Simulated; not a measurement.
# C2H7ClSi: a spread of methods and bases

How do the results and run time of C2H7ClSi respond when the settings are drawn wide?

Method: the settings change from run to run; program: unnamed code, Gaussian basis.

## Step 1: The geometry

An earlier PBE0-D4 in a triple-zeta def2 set relaxation fixed the geometry.

SMILES `[SiH3]CCCl`, 11 atoms, charge 0, spin multiplicity 1.

Atoms are counted from 1 here; the program's logs count them from 0.

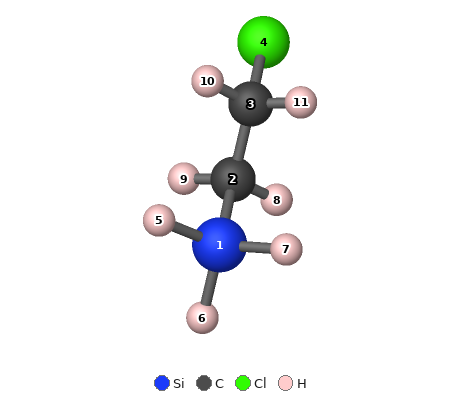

The structure; silicon blue, carbon dark grey, chlorine green, hydrogen pink; atoms are numbered from 1 in the order of the file.

## Step 2: r2SCANh/aug-cc-pVTZ

Options: finite nuclei, a point charge of 1.00 e beside it, D4 dispersion, high accuracy.

Input file in.yaml:

```yaml
crystal:
  periodic: [false, false, false]
  atoms:
    - {symbol: Si, position_ang: [0.040707, 1.524014, 0.047075]}
    - {symbol: C, position_ang: [-0.579164, -0.246411, 0.226314]}
    - {symbol: C, position_ang: [0.438171, -1.266274, -0.219489]}
    - {symbol: Cl, position_ang: [-0.166437, -2.945128, -0.043290]}
    - {symbol: H, position_ang: [0.371266, 1.813134, -1.374401]}
    - {symbol: H, position_ang: [-1.009383, 2.470694, 0.503661]}
    - {symbol: H, position_ang: [1.266809, 1.726383, 0.865105]}
    - {symbol: H, position_ang: [-0.847664, -0.415542, 1.273444]}
    - {symbol: H, position_ang: [-1.498860, -0.352507, -0.356856]}
    - {symbol: H, position_ang: [0.697027, -1.150686, -1.271922]}
    - {symbol: H, position_ang: [1.352930, -1.214478, 0.370860]}
basis:
  gaussian: {orbitals: aug-cc-pVTZ, nuclear_model: gaussian, point_charges: [{charge: 1.00, position_ang: [5.219, -0.173, -0.712]}]}
hamiltonian: {xc: {name: r2SCANh}, dispersion: d4}
accuracy: high
output: {forces: true}
```

Launch:

```bash
dft run in.yaml --threads 4 --pin off --events-out ev --progress --plain --max-ram 10444MiB
```

Standard output:

```text
Functional definition: r2SCANh
  name "r2SCANh"
  cite "Bursch, Neugebauer, Ehlert & Grimme, J. Chem. Phys. 156, 134105 (2022) doi:10.1063/5.0086040"
  cite "Furness, Kaplan, Ning, Perdew & Sun, J. Phys. Chem. Lett. 11, 8208 (2020) doi:10.1021/acs.jpclett.0c02405"
  cite "Furness, Kaplan, Ning, Perdew & Sun, J. Phys. Chem. Lett. 11, 9248 (2020) doi:10.1021/acs.jpclett.0c03077"
  parent r2scan
  parameter a = 0.1
  parameter k0 = 0.174
  parameter k1 = 0.065
  parameter a1 = 4.9479
  exchange = (1 - a)*r2scan_x(k0 = k0, k1 = k1, a1 = a1) + a*exact_x
  correlation = r2scan_c
5322 factors; integrals over basis functions are off by at most 4.1e-9 eV
mean field evaluation 1: about -22577.6076 eV, gradient 6.3e1 eV
mean field evaluation 2: about -22564.0434 eV, gradient 9.2e1 eV
mean field evaluation 4: about -22586.9700 eV, gradient 3.9e0 eV
mean field evaluation 8: about -22587.0777 eV, gradient 1.1e-1 eV
mean field evaluation 16: about -22587.0777 eV, gradient 1.8e-5 eV
mean field -22587.07768692 eV, -830.0597949230 hartree, gradient 8.9e-8 eV, S^2 0.000000; 0 other end points of the search recorded, 0 dependent functions left out
the calculation of the forces begins
reference -22587.07768921 eV, -830.0597950074 hartree; 25, 25 occupied and 328, 328 virtual orbitals, 5322 factors
Total energy: -22587.13644697 eV, -830.0619543152 hartree
Atom 0 at     0.040707     1.524014     0.047075 Å, force    -0.356332     0.124900    -0.005442 eV/Å
Atom 1 at    -0.579164    -0.246411     0.226314 Å, force    -0.017173    -0.006921     0.068960 eV/Å
Atom 2 at     0.438171    -1.266274    -0.219489 Å, force     0.011859     0.101785    -0.111050 eV/Å
Atom 3 at    -0.166437    -2.945128    -0.043290 Å, force     0.029614    -0.152048     0.007921 eV/Å
Atom 4 at     0.371266     1.813134    -1.374401 Å, force     0.085284    -0.025498     0.001763 eV/Å
Atom 5 at    -1.009383     2.470694     0.503661 Å, force     0.115336    -0.028069    -0.014462 eV/Å
Atom 6 at     1.266809     1.726383     0.865105 Å, force     0.122763    -0.032686     0.003325 eV/Å
Atom 7 at    -0.847664    -0.415542     1.273444 Å, force     0.017512    -0.000944    -0.095911 eV/Å
Atom 8 at    -1.498860    -0.352507    -0.356856 Å, force     0.097349     0.002788     0.044837 eV/Å
Atom 9 at     0.697027    -1.150686    -1.271922 Å, force    -0.064043     0.005067     0.016167 eV/Å
Atom 10 at     1.352930    -1.214478     0.370860 Å, force    -0.029505     0.009490     0.078352 eV/Å
Dipole moment:    -0.236411     0.310667     0.028592 e Å
```

Wall time 56 s (4 threads of Intel Xeon Platinum 8259CL at 2.50GHz, shared host); peak memory 4.3 GiB.

Largest force 0.378 eV/Å, dipole 1.88 D.

## Step 3: wB97M-V/aug-pcseg-2

Changes to in.yaml since step 2:

```diff
@@ -15,5 +15,4 @@
 basis:
-  gaussian: {orbitals: aug-cc-pVTZ, nuclear_model: gaussian, point_charges: [{charge: 1.00, position_ang: [5.219, -0.173, -0.712]}]}
-hamiltonian: {xc: {name: r2SCANh}, dispersion: d4}
-accuracy: high
+  gaussian: {orbitals: aug-pcseg-2}
+hamiltonian: {xc: {name: wB97M-V}}
 output: {forces: true}
```

Launched as before.

Standard output:

```text
Functional definition: wB97M-V
  name "wB97M-V"
  cite "Mardirossian & Head-Gordon, J. Chem. Phys. 144, 214110 (2016) doi:10.1063/1.4952647"
  cite "Becke, J. Chem. Phys. 107, 8554 (1997) doi:10.1063/1.475007"
  cite "Vydrov & Van Voorhis, J. Chem. Phys. 133, 244103 (2010) doi:10.1063/1.3521275"
  # Of w^i u^j: cxij and so on, Table III.
  parameter omega = 0.3/bohr
  parameter cx = 0.15
  parameter cx01 = 1.007
  parameter cx10 = 0.259
  parameter css00 = 0.443
  parameter css04 = -1.437
  parameter css10 = -4.535
  parameter css20 = -3.390
  parameter css43 = 4.278
  parameter cos00 = 1.000
  parameter cos10 = 1.358
  parameter cos20 = 2.924
  parameter cos21 = -8.812
  parameter cos60 = -1.390
  parameter cos61 = 9.142
  parameter b = 6.0
  parameter c = 0.01
  gx(w, u) = 1 - cx + cx01*u + cx10*w
  gss(w, u) = css00 + css04*u^4 + css10*w + css20*w^2 + css43*w^4*u^3
  gos(w, u) = cos00 + cos10*w + (cos20 + cos21*u)*w^2 + (cos60 + cos61*u)*w^6
  exchange = spin_sum(e_x_unif_sr(omega)*gx(b97_w, b97_u_x)) + cx*exact_x_sr(omega) + exact_x_lr(omega)
  correlation = spin_sum(e_c_pw_mod_same_spin*gss(b97_w, b97_u_same))
      + integral(e_c_pw_mod_opposite_spin*gos(b97_w_opposite, b97_u_opposite)) + vv10(b, c)
1508 factors; their error is unknown
650 factors; integrals over basis functions are off by at most 4.0e-5 eV
mean field evaluation 1: about -22583.6163 eV, gradient 4.1e1 eV
mean field evaluation 2: about -22584.8023 eV, gradient 3.3e1 eV
mean field evaluation 4: about -22587.4057 eV, gradient 1.3e0 eV
mean field evaluation 8: about -22587.4594 eV, gradient 3.7e-1 eV
mean field evaluation 16: about -22587.4595 eV, gradient 5.8e-5 eV
mean field -22587.45953111 eV, -830.0738274384 hartree, gradient 5.8e-5 eV, S^2 0.000000; 0 other end points of the search recorded, 0 dependent functions left out
the calculation of the forces begins
reference -22587.45961912 eV, -830.0738306728 hartree; 25, 25 occupied and 328, 328 virtual orbitals, 1508 factors
Total energy: -22587.45961912 eV, -830.0738306728 hartree
Atom 0 at     0.040707     1.524014     0.047075 Å, force     0.030864     0.130714    -0.007306 eV/Å
Atom 1 at    -0.579164    -0.246411     0.226314 Å, force    -0.173803     0.121065     0.074054 eV/Å
Atom 2 at     0.438171    -1.266274    -0.219489 Å, force     0.272641     0.064581    -0.106351 eV/Å
Atom 3 at    -0.166437    -2.945128    -0.043290 Å, force    -0.065312    -0.143793     0.020530 eV/Å
Atom 4 at     0.371266     1.813134    -1.374401 Å, force    -0.034353    -0.041352     0.147428 eV/Å
Atom 5 at    -1.009383     2.470694     0.503661 Å, force     0.114993    -0.107407    -0.050158 eV/Å
Atom 6 at     1.266809     1.726383     0.865105 Å, force    -0.127529    -0.032353    -0.085474 eV/Å
Atom 7 at    -0.847664    -0.415542     1.273444 Å, force     0.023154     0.004170    -0.092533 eV/Å
Atom 8 at    -1.498860    -0.352507    -0.356856 Å, force     0.080562    -0.001380     0.051244 eV/Å
Atom 9 at     0.697027    -1.150686    -1.271922 Å, force    -0.023774    -0.000730     0.116585 eV/Å
Atom 10 at     1.352930    -1.214478     0.370860 Å, force    -0.097442     0.006485    -0.068019 eV/Å
Dipole moment:     0.051285     0.321716    -0.007945 e Å
```

Run time: 21 s. Hardware: 4 threads of Intel Xeon Platinum 8259CL at 2.50GHz, shared host; peak memory 1.9 GiB.

Largest force 0.300 eV/Å, dipole 1.57 D.

## Step 4: HSE06/6-31G

Options: a grid of angular degree 11.

Changes to in.yaml since step 3:

```diff
@@ -15,4 +15,4 @@
 basis:
-  gaussian: {orbitals: aug-pcseg-2}
-hamiltonian: {xc: {name: wB97M-V}}
+  gaussian: {orbitals: 6-31G, final_grid: {core_spheres: 5, valence_spheres: 4, degree: 11}}
+hamiltonian: {xc: {name: HSE06}}
 output: {forces: true}
```

The command is unchanged.

Standard output:

```text
Functional definition: HSE06
  name "HSE06"
  cite "Heyd, Scuseria & Ernzerhof, J. Chem. Phys. 118, 8207 (2003) doi:10.1063/1.1564060"
  cite "Krukau, Vydrov, Izmaylov & Scuseria, J. Chem. Phys. 125, 224106 (2006) doi:10.1063/1.2404663"
  cite "Heyd & Scuseria, J. Chem. Phys. 120, 7274 (2004) doi:10.1063/1.1668634"
  cite "Ernzerhof & Perdew, J. Chem. Phys. 109, 3313 (1998) doi:10.1063/1.476928"
  cite "Perdew, Burke & Ernzerhof, Phys. Rev. Lett. 77, 3865 (1996) doi:10.1103/PhysRevLett.77.3865"
  parent pbe
  parameter a = 0.25
  parameter omega = 0.11/bohr
  # The whole range is PBE's own exchange, as in plane waves. The composition of these papers is wPBEh.
  exchange = pbe_x - a*pbe_x_sr(omega) + a*exact_x_sr(omega)
  correlation = pbe_c
758 factors; integrals over basis functions are off by at most 1.7e-4 eV
120 factors; integrals over basis functions are off by at most 3.8e-7 eV
mean field evaluation 1: about -22571.4754 eV, gradient 3.6e1 eV
mean field evaluation 2: about -22569.4235 eV, gradient 4.4e1 eV
mean field evaluation 4: about -22574.7017 eV, gradient 1.4e0 eV
mean field evaluation 8: about -22574.9366 eV, gradient 5.2e-2 eV
mean field evaluation 16: about -22574.9366 eV, gradient 6.3e-6 eV
mean field -22574.93662784 eV, -829.6136192317 hartree, gradient 6.3e-6 eV, S^2 0.000000; 0 other end points of the search recorded, 0 dependent functions left out
the calculation of the forces begins
reference -22574.93667791 eV, -829.6136210715 hartree; 25, 25 occupied and 33, 33 virtual orbitals, 758 factors
Total energy: -22574.93667791 eV, -829.6136210715 hartree
Atom 0 at     0.040707     1.524014     0.047075 Å, force     0.209370     0.284632    -0.072689 eV/Å
Atom 1 at    -0.579164    -0.246411     0.226314 Å, force    -0.546536    -0.225183     0.209744 eV/Å
Atom 2 at     0.438171    -1.266274    -0.219489 Å, force     0.869701     1.008433    -0.308035 eV/Å
Atom 3 at    -0.166437    -2.945128    -0.043290 Å, force    -0.639669    -1.604119     0.193160 eV/Å
Atom 4 at     0.371266     1.813134    -1.374401 Å, force     0.062321     0.086823    -0.300507 eV/Å
Atom 5 at    -1.009383     2.470694     0.503661 Å, force    -0.193630     0.247714     0.086949 eV/Å
Atom 6 at     1.266809     1.726383     0.865105 Å, force     0.254355     0.068174     0.179994 eV/Å
Atom 7 at    -0.847664    -0.415542     1.273444 Å, force     0.048919    -0.117136     0.064470 eV/Å
Atom 8 at    -1.498860    -0.352507    -0.356856 Å, force    -0.012077    -0.111263    -0.087999 eV/Å
Atom 9 at     0.697027    -1.150686    -1.271922 Å, force    -0.064440     0.184710    -0.077945 eV/Å
Atom 10 at     1.352930    -1.214478     0.370860 Å, force     0.011684     0.177216     0.112857 eV/Å
Dipole moment:     0.075588     0.395768    -0.014778 e Å
```

It took 0.95 s on 4 threads of Intel Xeon Platinum 8259CL at 2.50GHz, shared host.

Largest force 1.738 eV/Å, dipole 1.94 D.

## Step 5: CAM-B3LYP/aug-cc-pVDZ

Options: charge +1, multiplicity 2, D4 dispersion, relativity set to none.

Changes to in.yaml since step 4:

```diff
@@ -15,4 +15,5 @@
 basis:
-  gaussian: {orbitals: 6-31G, final_grid: {core_spheres: 5, valence_spheres: 4, degree: 11}}
-hamiltonian: {xc: {name: HSE06}}
-output: {forces: true}
+  gaussian: {orbitals: aug-cc-pVDZ}
+total_charge: 1
+magnetization: {spin_polarized: true, initial_magnetization: 1}
+hamiltonian: {xc: {name: CAM-B3LYP}, dispersion: d4, pseudopotentials: {relativity: none}}
```

Launched as before.

Standard output:

```text
Functional definition: CAM-B3LYP
  name "CAM-B3LYP"
  cite "Yanai, Tew & Handy, Chem. Phys. Lett. 393, 51 (2004) doi:10.1016/j.cplett.2004.06.011"
  cite "Iikura, Tsuneda, Yanai & Hirao, J. Chem. Phys. 115, 3540 (2001) doi:10.1063/1.1383587"
  cite "Becke, Phys. Rev. A 38, 3098 (1988) doi:10.1103/PhysRevA.38.3098"
  cite "Lee, Yang & Parr, Phys. Rev. B 37, 785 (1988) doi:10.1103/PhysRevB.37.785"
  cite "Vosko, Wilk & Nusair, Can. J. Phys. 58, 1200 (1980) doi:10.1139/p80-159"
  parameter alpha = 0.19
  parameter beta = 0.46
  parameter omega = 0.33/bohr
  parameter ac = 0.81
  # Exact exchange under (alpha + beta erf(omega r))/r, Becke's under what is left of 1/r.
  exchange = (1 - alpha - beta)*b88_x + beta*b88_x_sr(omega) + alpha*exact_x + beta*exact_x_lr(omega)
  correlation = (1 - ac)*vwn5_c + ac*lyp_c
1600 factors; their error is unknown
747 factors; integrals over basis functions are off by at most 1.5e-5 eV
mean field evaluation 1: about -22565.4791 eV, gradient 4.8e1 eV
mean field evaluation 2: about -22553.6406 eV, gradient 6.3e1 eV
mean field evaluation 4: about -22576.6829 eV, gradient 3.9e0 eV
mean field evaluation 8: about -22576.7768 eV, gradient 2.0e-1 eV
mean field evaluation 16: about -22576.8625 eV, gradient 6.4e-3 eV
mean field evaluation 32: about -22577.1252 eV, gradient 3.0e-4 eV
mean field -22577.12521238 eV, -829.6940482299 hartree, gradient 5.2e-6 eV, S^2 0.756207; 6 other end points of the search recorded, 0 dependent functions left out
reference -22577.12536426 eV, -829.6940538112 hartree; 25, 24 occupied and 138, 139 virtual orbitals, 1600 factors
Total energy: -22577.28745891 eV, -829.7000106798 hartree
```

Run time: 20 s. Hardware: 4 threads of Intel Xeon Platinum 8259CL at 2.50GHz, shared host; peak memory 1 GiB.

⟨S²⟩ 0.756.

## Step 6: wB97X/x2c-TZVPPall

This run has relativity set to none.

Changes to in.yaml since step 5:

```diff
@@ -15,5 +15,4 @@
 basis:
-  gaussian: {orbitals: aug-cc-pVDZ}
-total_charge: 1
-magnetization: {spin_polarized: true, initial_magnetization: 1}
-hamiltonian: {xc: {name: CAM-B3LYP}, dispersion: d4, pseudopotentials: {relativity: none}}
+  gaussian: {orbitals: x2c-TZVPPall}
+hamiltonian: {xc: {name: wB97X}, pseudopotentials: {relativity: none}}
+output: {forces: true}
```

Same command.

Standard output:

```text
Functional definition: wB97X
  name "wB97X"
  cite "Chai & Head-Gordon, J. Chem. Phys. 128, 084106 (2008) doi:10.1063/1.2834918"
  cite "Becke, J. Chem. Phys. 107, 8554 (1997) doi:10.1063/1.475007"
  parameter omega = 0.3/bohr
  parameter cx = 0.157706
  parameter cx1 = 0.726479
  parameter cx2 = 1.04760
  parameter cx3 = -5.70635
  parameter cx4 = 13.2794
  parameter css1 = -4.33879
  parameter css2 = 18.2308
  parameter css3 = -31.7430
  parameter css4 = 17.2901
  parameter cos1 = 2.37031
  parameter cos2 = -11.3995
  parameter cos3 = 6.58405
  parameter cos4 = -3.78132
  # The coefficients of nought are those of the uniform gas.
  exchange = spin_sum(e_x_unif_sr(omega)*poly(b97_u_x, 1 - cx, cx1, cx2, cx3, cx4)) + cx*exact_x_sr(omega)
      + exact_x_lr(omega)
  correlation = spin_sum(e_c_pw_same_spin*poly(b97_u_same, 1, css1, css2, css3, css4))
      + integral(e_c_pw_opposite_spin*poly(b97_u_opposite, 1, cos1, cos2, cos3, cos4))
1372 factors; their error is unknown
318 factors; integrals over basis functions are off by at most 1.2e-5 eV
mean field evaluation 1: about -22578.0648 eV, gradient 3.2e1 eV
mean field evaluation 2: about -22579.1552 eV, gradient 2.4e1 eV
mean field evaluation 4: about -22580.4866 eV, gradient 1.2e0 eV
mean field evaluation 8: about -22580.5001 eV, gradient 4.6e-1 eV
mean field evaluation 16: about -22580.5004 eV, gradient 4.3e-5 eV
mean field -22580.50041819 eV, -829.8180847555 hartree, gradient 4.4e-5 eV, S^2 0.000000; 0 other end points of the search recorded, 0 dependent functions left out
the calculation of the forces begins
reference -22580.50038273 eV, -829.8180834525 hartree; 25, 25 occupied and 219, 219 virtual orbitals, 1372 factors
WARN: the results are in doubt because the basis set is contracted for relativity, which is off
Total energy: -22580.50038273 eV, -829.8180834525 hartree
Atom 0 at     0.040707     1.524014     0.047075 Å, force    -0.004262     0.054643     0.003792 eV/Å
Atom 1 at    -0.579164    -0.246411     0.226314 Å, force    -0.111330     0.152017     0.050284 eV/Å
Atom 2 at     0.438171    -1.266274    -0.219489 Å, force     0.105538    -0.177938    -0.049045 eV/Å
Atom 3 at    -0.166437    -2.945128    -0.043290 Å, force     0.016334     0.064091    -0.003992 eV/Å
Atom 4 at     0.371266     1.813134    -1.374401 Å, force    -0.015220    -0.020838     0.072742 eV/Å
Atom 5 at    -1.009383     2.470694     0.503661 Å, force     0.061317    -0.051743    -0.026538 eV/Å
Atom 6 at     1.266809     1.726383     0.865105 Å, force    -0.061687    -0.016363    -0.043353 eV/Å
Atom 7 at    -0.847664    -0.415542     1.273444 Å, force     0.011845    -0.009636    -0.062678 eV/Å
Atom 8 at    -1.498860    -0.352507    -0.356856 Å, force     0.051454    -0.013462     0.036538 eV/Å
Atom 9 at     0.697027    -1.150686    -1.271922 Å, force    -0.008737     0.007815     0.056907 eV/Å
Atom 10 at     1.352930    -1.214478     0.370860 Å, force    -0.045253     0.011415    -0.034658 eV/Å
Dipole moment:     0.050350     0.311275    -0.007975 e Å
In doubt: the basis set is contracted for relativity, which is off
```

Run time: 8.5 s. Hardware: 4 threads of Intel Xeon Platinum 8259CL at 2.50GHz, shared host; peak memory 0.85 GiB.

Largest force 0.213 eV/Å, dipole 1.52 D. The log holds a warning on this run.

## Step 7: wB97X/def2-mTZVP

Set apart from the defaults: finite nuclei.

Changes to in.yaml since step 6:

```diff
@@ -15,4 +15,4 @@
 basis:
-  gaussian: {orbitals: x2c-TZVPPall}
-hamiltonian: {xc: {name: wB97X}, pseudopotentials: {relativity: none}}
+  gaussian: {orbitals: def2-mTZVP, nuclear_model: gaussian}
+hamiltonian: {xc: {name: wB97X}}
 output: {forces: true}
```

Launched as before.

Standard output:

```text
Functional definition: wB97X
  name "wB97X"
  cite "Chai & Head-Gordon, J. Chem. Phys. 128, 084106 (2008) doi:10.1063/1.2834918"
  cite "Becke, J. Chem. Phys. 107, 8554 (1997) doi:10.1063/1.475007"
  parameter omega = 0.3/bohr
  parameter cx = 0.157706
  parameter cx1 = 0.726479
  parameter cx2 = 1.04760
  parameter cx3 = -5.70635
  parameter cx4 = 13.2794
  parameter css1 = -4.33879
  parameter css2 = 18.2308
  parameter css3 = -31.7430
  parameter css4 = 17.2901
  parameter cos1 = 2.37031
  parameter cos2 = -11.3995
  parameter cos3 = 6.58405
  parameter cos4 = -3.78132
  # The coefficients of nought are those of the uniform gas.
  exchange = spin_sum(e_x_unif_sr(omega)*poly(b97_u_x, 1 - cx, cx1, cx2, cx3, cx4)) + cx*exact_x_sr(omega)
      + exact_x_lr(omega)
  correlation = spin_sum(e_c_pw_same_spin*poly(b97_u_same, 1, css1, css2, css3, css4))
      + integral(e_c_pw_opposite_spin*poly(b97_u_opposite, 1, cos1, cos2, cos3, cos4))
974 factors; integrals over basis functions are off by at most 1.0e-3 eV
322 factors; integrals over basis functions are off by at most 5.9e-6 eV
mean field evaluation 1: about -22586.1581 eV, gradient 3.2e1 eV
mean field evaluation 2: about -22587.2712 eV, gradient 2.3e1 eV
mean field evaluation 4: about -22588.5171 eV, gradient 1.0e0 eV
mean field evaluation 8: about -22588.6040 eV, gradient 7.5e-2 eV
mean field evaluation 16: about -22588.6040 eV, gradient 2.7e-5 eV
mean field -22588.60403394 eV, -830.1158871417 hartree, gradient 2.7e-5 eV, S^2 0.000000; 0 other end points of the search recorded, 0 dependent functions left out
the calculation of the forces begins
reference -22588.60399797 eV, -830.1158858197 hartree; 25, 25 occupied and 78, 78 virtual orbitals, 974 factors
Total energy: -22588.60399797 eV, -830.1158858197 hartree
Atom 0 at     0.040707     1.524014     0.047075 Å, force     0.038602     0.134172    -0.010232 eV/Å
Atom 1 at    -0.579164    -0.246411     0.226314 Å, force    -0.109982     0.116289     0.048353 eV/Å
Atom 2 at     0.438171    -1.266274    -0.219489 Å, force     0.212506     0.136449    -0.079542 eV/Å
Atom 3 at    -0.166437    -2.945128    -0.043290 Å, force    -0.119007    -0.293108     0.036178 eV/Å
Atom 4 at     0.371266     1.813134    -1.374401 Å, force    -0.013213    -0.013043     0.063971 eV/Å
Atom 5 at    -1.009383     2.470694     0.503661 Å, force     0.056954    -0.039967    -0.024339 eV/Å
Atom 6 at     1.266809     1.726383     0.865105 Å, force    -0.053987    -0.009129    -0.037898 eV/Å
Atom 7 at    -0.847664    -0.415542     1.273444 Å, force    -0.005248    -0.040886    -0.052539 eV/Å
Atom 8 at    -1.498860    -0.352507    -0.356856 Å, force     0.031259    -0.044417     0.038889 eV/Å
Atom 9 at     0.697027    -1.150686    -1.271922 Å, force    -0.000938     0.025045     0.053728 eV/Å
Atom 10 at     1.352930    -1.214478     0.370860 Å, force    -0.036945     0.028596    -0.036570 eV/Å
Dipole moment:     0.062019     0.351485    -0.011076 e Å
```

It took 3.5 s on 4 threads of Intel Xeon Platinum 8259CL at 2.50GHz, shared host.

Largest force 0.318 eV/Å, dipole 1.72 D.

(Part 1 of 2 ends here.)
